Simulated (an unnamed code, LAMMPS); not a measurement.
# Structural relaxation of a frame of liquid Al2O3 from 3000 K (175 atoms)

Wanted: the relaxed structure of a frame of liquid Al2O3 from 3000 K (175 atoms) and its electronic structure.

Method: Kohn-Sham DFT, revPBE, PAW (set soft_2), plane waves, in the unnamed code.

## Step 1: The starting structure

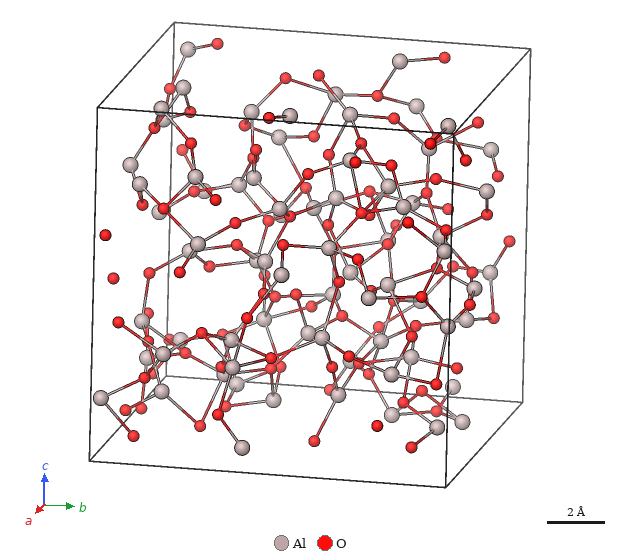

Start, viewed slightly off an axis; aluminium light grey, oxygen red. Bonds to atoms that aren't drawn are left out. Some periodic images of atoms are drawn too.

The cell holds 175 atoms: 70 Al and 105 O. Its edges and angles: a = 12.870 Å, b = 12.870 Å, c = 12.870 Å, α = 90.0°, β = 90.0°, γ = 90.0°. 175 atoms (70 Al, 105 O) placed at random at 2.78 g/cm³, melted at 4500 K for 20 ps at fixed volume with the Morse and Coulomb pair potential with partial charges (Pedone, Malavasi, Menziani, Cormack and Segre, J. Phys. Chem. B 110, 11780 (2006)). Snapshot at the end of a hold of 20 ps at 3000 K and fixed volume. The starting density is a measured one.

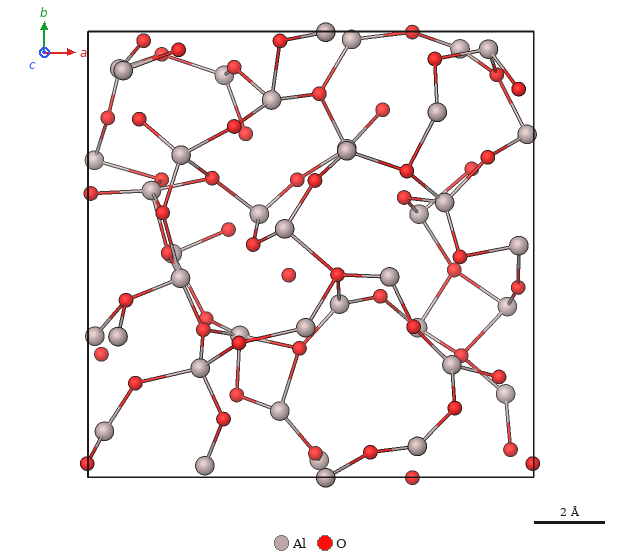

A slice 6 Å thick through the middle of the cell. Bonds to atoms that aren't drawn are left out.

Limits known from the start: The starting topology of bonds comes from the classical model. Only the Γ point is sampled, in a cell whose shortest periodic width is 13 Å.

## Step 2: Making the structure

A classical potential makes the cell.

This step: classical MD, Morse and Coulomb pair potential with partial charges (Pedone, Malavasi, Menziani, Cormack and Segre, J. Phys. Chem. B 110, 11780 (2006)) (LAMMPS 22 Jul 2025 - Update 4).

in.lmp reads:

```
# melt-quench of Al70O105
units metal
atom_style charge
boundary p p p
region box block 0 12.8697 0 12.8697 0 12.8697
create_box 2 box
mass 1 26.9815   # Al
mass 2 15.9990   # O
create_atoms 1 random 70 448545 NULL overlap 1.5 maxtry 2000
create_atoms 2 random 105 448552 NULL overlap 1.5 maxtry 2000
pair_style hybrid/overlay pedone 5.5 coul/long 8.0
pair_coeff * * coul/long
pair_coeff 1 2 pedone 0.361581 1.900442 2.164818 0.9   # Al-O
pair_coeff 2 2 pedone 0.042395 1.379316 3.618701 22   # O-O
set type 1 charge 1.8
set type 2 charge -1.2
kspace_style pppm 1.0e-4
neigh_modify delay 0 every 1 check yes
thermo_style custom step time temp pe press density
thermo_modify norm yes
timestep 0.002
thermo 100
min_style cg
minimize 1e-4 1e-4 200 2000
reset_timestep 0
velocity all create 4500 448546 mom yes dist gaussian
fix lim all nve/limit 0.05
fix lan all langevin 4500 4500 0.2 448547 zero yes
thermo 500
run 1000 post no
unfix lim
unfix lan
thermo 1666
fix md all nvt temp 4500 4500 0.2
run 10000 post no
unfix md
thermo 1666
fix md all nvt temp 4500 3000 0.2
run 5000 post no
unfix md
compute msd all msd com yes
thermo 2500
fix md all nvt temp 3000 3000 0.2
run 10000 post no
print "== T3000: mean square displacement over the hold $(c_msd[4]:%.2f) A^2"
unfix md
uncompute msd
write_dump all custom T3000.dump id type xs ys zs modify sort id
```

Launch:

```bash
lmp -in in.lmp -log none -nocite
```

Numbers of over 12 decimals in the logs are rounded to 6 here.

What it wrote:

```text
LAMMPS (22 Jul 2025 - Update 4)
Created orthogonal box = (0 0 0) to (12.8697 12.8697 12.8697)
Created 70 atoms
Created 105 atoms
PPPM initialization ...
  G vector (1/distance) = 0.38760049
  grid = 15 15 15
  estimated relative force accuracy = 4.1255908e-05
   Step          Time           Temp          PotEng         Press         Density
         0   0              0             -2.6572893      538493.96      2.7799799
        81   0.162          0             -13.393945     -92354.897      2.7799799
Minimization stats:
  Stopping criterion = energy tolerance
[... 18 lines left out ...]
   Step          Time           Temp          PotEng         Press         Density
[... 5 lines left out ...]
   Step          Time           Temp          PotEng         Press         Density
[... 2 lines left out ...]
     20000   40             3089.8096     -12.992791     -35284.646      2.7799799
     22500   45             3092.0189     -13.037938     -52232.028      2.7799799
     25000   50             3144.3812     -13.019444     -41718.037      2.7799799
     26000   52             3038.5577     -12.954352     -18100.15       2.7799799
== T3000: mean square displacement over the hold 78.69 A^2
```

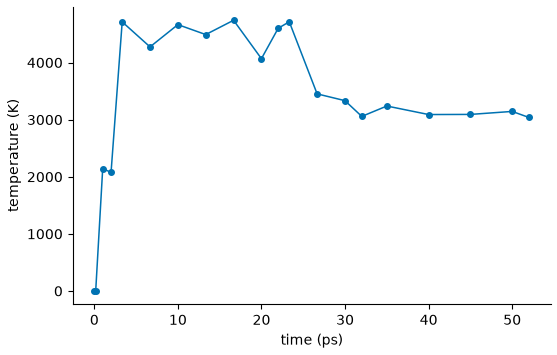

Temperature, plotted against time.

## Step 3: Single point at the start

A single point comes first, to see the forces before anything moves.

input.yaml reads:

```yaml
crystal:
  lattice:
    - [12.8697, 0.0, 0.0]
    - [0.0, 12.8697, 0.0]
    - [0.0, 0.0, 12.8697]
  atoms:
    - { symbol: Al, position: [0.89715, 0.00659, 0.15402] }
    - { symbol: Al, position: [0.05226, 0.05136, 0.93965] }
    - { symbol: Al, position: [0.81807, 0.94595, 0.97491] }
    - { symbol: Al, position: [0.68714, 0.13259, 0.1316] }
    - { symbol: Al, position: [0.57735, 0.60449, 0.13052] }
    - { symbol: Al, position: [0.14237, 0.64315, 0.46493] }
    - { symbol: Al, position: [0.8348, 0.96097, 0.41284] }
    - { symbol: Al, position: [0.73962, 0.33526, 0.30479] }
    - { symbol: Al, position: [0.44132, 0.55706, 0.65066] }
    - { symbol: Al, position: [0.71729, 0.48053, 0.94408] }
    - { symbol: Al, position: [0.34481, 0.37449, 0.04256] }
    - { symbol: Al, position: [0.02786, 0.80972, 0.03624] }
    - { symbol: Al, position: [0.07902, 0.91236, 0.72649] }
    - { symbol: Al, position: [0.96685, 0.51944, 0.55704] }
    - { symbol: Al, position: [0.98527, 0.7692, 0.51484] }
    - { symbol: Al, position: [0.3845, 0.59017, 0.42891] }
    - { symbol: Al, position: [0.74286, 0.59006, 0.33082] }
    - { symbol: Al, position: [0.07105, 0.91604, 0.37761] }
    - { symbol: Al, position: [0.56442, 0.3882, 0.48849] }
    - { symbol: Al, position: [0.7838, 0.81871, 0.72799] }
    - { symbol: Al, position: [0.81662, 0.25185, 0.58837] }
    - { symbol: Al, position: [0.03683, 0.10274, 0.53918] }
    - { symbol: Al, position: [0.58079, 0.73234, 0.73055] }
    - { symbol: Al, position: [0.26448, 0.27779, 0.83121] }
    - { symbol: Al, position: [0.43036, 0.14822, 0.46804] }
    - { symbol: Al, position: [0.30603, 0.90185, 0.29935] }
    - { symbol: Al, position: [0.53348, 0.99847, 0.7251] }
    - { symbol: Al, position: [0.71299, 0.6518, 0.83035] }
    - { symbol: Al, position: [0.20885, 0.72266, 0.59322] }
    - { symbol: Al, position: [0.84446, 0.24651, 0.78459] }
    - { symbol: Al, position: [0.59148, 0.98227, 0.4631] }
    - { symbol: Al, position: [0.67213, 0.11074, 0.92619] }
    [... 137 atom lines left out ...]
    - { symbol: O, position: [0.97424, 0.92975, 0.96107] }
    - { symbol: O, position: [0.20327, 0.9589, 0.68538] }
    - { symbol: O, position: [0.63362, 0.05577, 0.64096] }
    - { symbol: O, position: [0.83477, 0.49418, 0.60839] }
    - { symbol: O, position: [0.5486, 0.35247, 0.79793] }
    - { symbol: O, position: [0.51033, 0.05331, 0.41766] }
kpoints:
  mp_grid: { grid: [1, 1, 1] }
hamiltonian:
  xc: revpbe
scf:
  occupations: { method: gaussian, width: 0.025 }
output:
  forces: true
  stress: true
  populations: intrinsic
  dos:
    method: { smearing: { sigma: 0.08 } }
    de: 0.1
    projected: { site_lists: { Al: [Al], O: [O] } }
  eigenvalues: true
```

Launch:

```bash
dft run input.yaml --threads 4 --pin off --max-ram 8192MiB --backend cpu --events-out ev --progress --plain --runs-dir out
```

What it wrote:

```text
Engine: dft, x86_64-unknown-linux-gnu
Pseudopotentials: kind: paw
Pseudopotential: Al, paw, valence charge 3, recommended cutoff 420 eV (normal), Al.paw
Pseudopotential: O, paw, valence charge 6, recommended cutoff 420 eV (normal), O.paw
[... 5 lines on functional and potentials left out ...]
Crystal: 175 atoms, lattice volume = 2131.598 Å³
Basis set: ecut = 420 eV, 41851 PW (Γ), exchange–correlation on 180×180×180 points (8 copies of the dense FFT grid, shifted against one another)
Bands: 595, of which v1, the nominal top of the filled ones, is band 420 counted from 1 (419 counted from 0)
Symmetry: 1 space group operations
Space group: P1 (ITA 1), of the structure as read, at distance tolerance 1.3e-4 Å
k-points: 1
[... 7 lines on functional and potentials left out ...]
Initial density: superposition of atomic densities (neutral atoms: chi_scale 0, normalization atom), corrected by the library's trained network
Initial wavefunctions: pseudopotential atomic-orbital guess
Functional: x = revpbe(κ = 1.245, μ = 0.219515), c = pbe(β = 0.066725)
SCF iter   1: F=—  HF=-97606.142807 eV  |F-HF|=—  |Δ(HF+E_count)|=         —  Δρ=5.60e-3  dr2=1.12e0  ethr=1.77e-3  ⟨swp⟩=6.0  Hψ=2671  notcnv=0  defer=67
preconditioner: auto → Resta (q_TF=auto, 2.336 Å⁻¹)  ε∞=3.6  [insulator: Δε(μ)=1.251 eV  Ē_g=14.410 eV  σ=0.025 eV  W_gap=1.00  n_scr=460 (ndim 8)  ℏωp=23.3 eV  f_vac=0.065  D(μ)=0.00/eV (n_scr^D=0)  ε∞_Penn≈3.6]
SCF iter   2: F=—  HF=-97605.961346 eV  |F-HF|=—  |Δ(HF+E_count)|=   1.81e-1  Δρ=3.13e-3  dr2=2.52e-1  ethr=1.33e-4  ⟨swp⟩=3.0  Hψ=1078  notcnv=0  defer=170
SCF iter   3: F=—  HF=-97605.943666 eV  |F-HF|=—  |Δ(HF+E_count)|=   1.77e-2  Δρ=1.45e-3  dr2=9.33e-2  ethr=3.01e-5  ⟨swp⟩=2.0  Hψ=751  notcnv=0  defer=170
SCF iter   4: F=—  HF=-97605.944090 eV  |F-HF|=—  |Δ(HF+E_count)|=   4.24e-4  Δρ=1.10e-3  dr2=2.77e-2  ethr=1.11e-5  ⟨swp⟩=3.0  Hψ=765  notcnv=0  defer=170
SCF iter   5: F=—  HF=-97605.942255 eV  |F-HF|=—  |Δ(HF+E_count)|=   1.83e-3  Δρ=3.98e-4  dr2=3.90e-3  ethr=3.30e-6  ⟨swp⟩=2.0  Hψ=745  notcnv=0  defer=170
SCF iter   6: F=—  HF=-97605.944845 eV  |F-HF|=—  |Δ(HF+E_count)|=   2.59e-3  Δρ=2.70e-4  dr2=1.54e-3  ethr=4.65e-7  ⟨swp⟩=2.0  Hψ=1007  notcnv=0  defer=170
SCF iter   7: F=—  HF=-97605.945169 eV  |F-HF|=—  |Δ(HF+E_count)|=   3.23e-4  Δρ=6.45e-5  dr2=1.31e-4  ethr=1.83e-7  ⟨swp⟩=2.0  Hψ=761  notcnv=0  defer=170
SCF iter   8: F=—  HF=-97605.945420 eV  |F-HF|=—  |Δ(HF+E_count)|=   2.51e-4  Δρ=6.49e-5  dr2=8.58e-5  ethr=1.55e-8  ⟨swp⟩=2.0  Hψ=844  notcnv=0  defer=170
SCF iter   9: F=—  HF=-97605.945422 eV  |F-HF|=—  |Δ(HF+E_count)|=   1.54e-6  Δρ=1.81e-5  dr2=7.46e-6  ethr=1.02e-8  ⟨swp⟩=2.0  Hψ=844  notcnv=0  defer=170
SCF iter  10: F=—  HF=-97605.945431 eV  |F-HF|=—  |Δ(HF+E_count)|=   9.59e-6  Δρ=1.04e-5  dr2=2.36e-6  ethr=8.88e-10  ⟨swp⟩=2.0  Hψ=844  notcnv=0  defer=170
SCF iter  11: F=—  HF=-97605.945433 eV  |F-HF|=—  |Δ(HF+E_count)|=   1.56e-6  Δρ=6.34e-6  dr2=8.20e-7  ethr=2.80e-10  ⟨swp⟩=2.0  Hψ=844  notcnv=0  defer=170
SCF iter  12: F=—  HF=-97605.945433 eV  |F-HF|=—  |Δ(HF+E_count)|=   4.17e-7  Δρ=2.49e-6  dr2=1.50e-7  ethr=9.76e-11  ⟨swp⟩=2.0  Hψ=825  notcnv=0  defer=170
SCF iter  13: F=-97605.945433 eV  HF=-97605.945433 eV  |F-HF|=2.95e-8  |Δ(HF+E_count)|=   1.67e-7  Δρ=9.72e-7  dr2=2.67e-8  ethr=1.19e-11  ⟨swp⟩=17.0  Hψ=3166  notcnv=0
SCF 1 converged in 13 iterations: F = -97605.945433 eV  dr2 = 2.67e-8
  greatest PAW one-centre occupation: 0.886 electrons in one spin orbital (limit 2), on the O atom at site 146 (counted from 0), in its partial waves of l = 0
SCF converged after 13 iterations
Free energy (F): -97605.945433 eV
Harris-Foulkes:  -97605.945433 eV  (|F-HF|=2.95e-8)
Internal energy: -97605.945433 eV  (E = F + TS)
E sigma→0 (E₀):  -97605.945433 eV
Fermi energy:    5.605207 eV
--- Per-component energies (eV) ---
  E_band       = -1900.948895
  E_kinetic    = 20491.290385
  E_local      = -53430.291361  (includes V_loc(G=0)·N_el)
  E_nonlocal   = 5668.882745
  E_hartree    = 20727.093732
  E_xc         = -10669.908828
  E_vxc        = -12055.690353  (∫ρ·V_xc dr)
  E_paw        = -49628.046401  (= ΣΔE_a)
  E_vpaw       = -4029.590630  (= ΣTr[D̂ρ^β])
  E_aug_tail   = 0.261279  (compensation charges beyond the density's cutoff)
  E_ewald      = -30762.596989
  E_core_change = -2.629997  (= ΣΔE_core)
  E_smearing   = -0.000000  (= −TS)
  E_closure    = 0.000000  (closes the sum)
  Σ components = -97605.945433   (vs F -97605.945433, Δ=0.00e0)
--- Forces (eV/Å), atoms counted from 1 ---
  atom   1  Al     3.19863886     3.80453068    -3.34567806
  atom   2  Al    -1.60729534     0.12542587     7.50347469
  atom   3  Al     3.20061138     3.33885846    -3.65521644
  atom   4  Al     0.29805329    -0.49593054     1.36099590
  atom   5  Al    -2.78597984     2.23840820    -3.25975465
  atom   6  Al     0.78811294    -3.07641933    -3.78607860
  atom   7  Al     6.58130209     0.61769027    -2.90305102
  atom   8  Al    -4.16864660     5.75987012     0.63004037
  atom   9  Al     2.71410078     1.08216698    -0.40976338
  atom  10  Al    -6.14932826     0.33514207    -1.73782137
  atom  11  Al     2.82723487     1.49726959    -1.41701711
  atom  12  Al     0.50870390     0.71096059    -5.18174914
  atom  13  Al     6.70655639     2.89178747     0.02785627
  atom  14  Al     1.92566936    -1.27097403    -3.20110079
[...]
atom 174  O      7.02015375     1.20335884     8.62265300
  atom 175  O     -5.49644093     5.69227510    -2.32121643
  max |Σ_I F_I| component: 1.02e-4 eV/Å
--- Stress (GPa, compression-positive) ---
       12.120695      -0.226058       0.706513
       -0.226052       9.618024      -1.439637
        0.706503      -1.439650      10.554717
  P = ⅓ Tr σ = 10.7645 GPa (107.645 kbar)
--- Band table (eV) ---
  k-point 0: bands = ["-17.1225", "-16.4689", "-16.2664", "-15.8830", [... 579 levels ...], "14.8398", "14.8888", "14.9172", "14.9753", "14.9989", "15.0289", "15.0538", "15.1008", "15.1323", "15.1394", "15.1691", "15.1856"]
--- intrinsic populations: 175 sites ---
  site symbol       q [e]
     0     Al      1.6728
     1     Al      1.6258
     2     Al      1.7476
[...]
174      O      6.9630
  spilling = -0.000000 (of n_electrons = 840.000000)
```

Run time: 54 s. Hardware: 4 threads of AMD EPYC 7R43, shared host; peak memory 3.3 GiB; 3.4 min of CPU time.

The run gave:

```yaml
free_energy: -97605.9454 eV
free_energy_per_atom: -557.7483 eV/atom
scf_cycles: 13
pressure: 10.76 GPa
r_m_s_force_component: 3.167 eV/Å
longest_force: 15.79 eV/Å
fermi_energy: 5.605 eV
spacing_of_highest_filled_and_lowest_empty_level: 0.9011 eV
```

The r.m.s. force component of 3.2 eV/Å and the pressure of 11 GPa set the starting point.

Neighbours are counted within 2.49 Å (O-Al).

Length of the force by element and coordination:

```csv
element,coordination,atoms,mean length of the force (eV/Å),spread,least,most
Al,all,70,5.49,3.05,0.369,15.8
Al,3,8,7.22,3.71,2.73,12.9
Al,4,35,5.33,2.85,0.369,15.8
Al,5,23,5.31,3.10,1.48,13.8
Al,6,4,4.52,1.36,2.51,6.30
O,all,105,4.11,2.63,0.380,14.0
O,1,1,11.2,0,11.2,11.2
O,2,26,4.67,3.07,0.380,11.4
O,3,62,3.89,2.24,0.899,14.0
O,4,16,3.62,2.57,1.18,9.81
```

[end of part 1 of 3]

[Logs are printed without paths, hosts, clocks, repeated set-up lines and the standing remarks that a program may print on its own settings, such as how far it seeks lower states.]

[Hosts, paths, dates, database ids (printed as entryN), source tags and the programs' standing remarks are cut or masked in the printed files.]
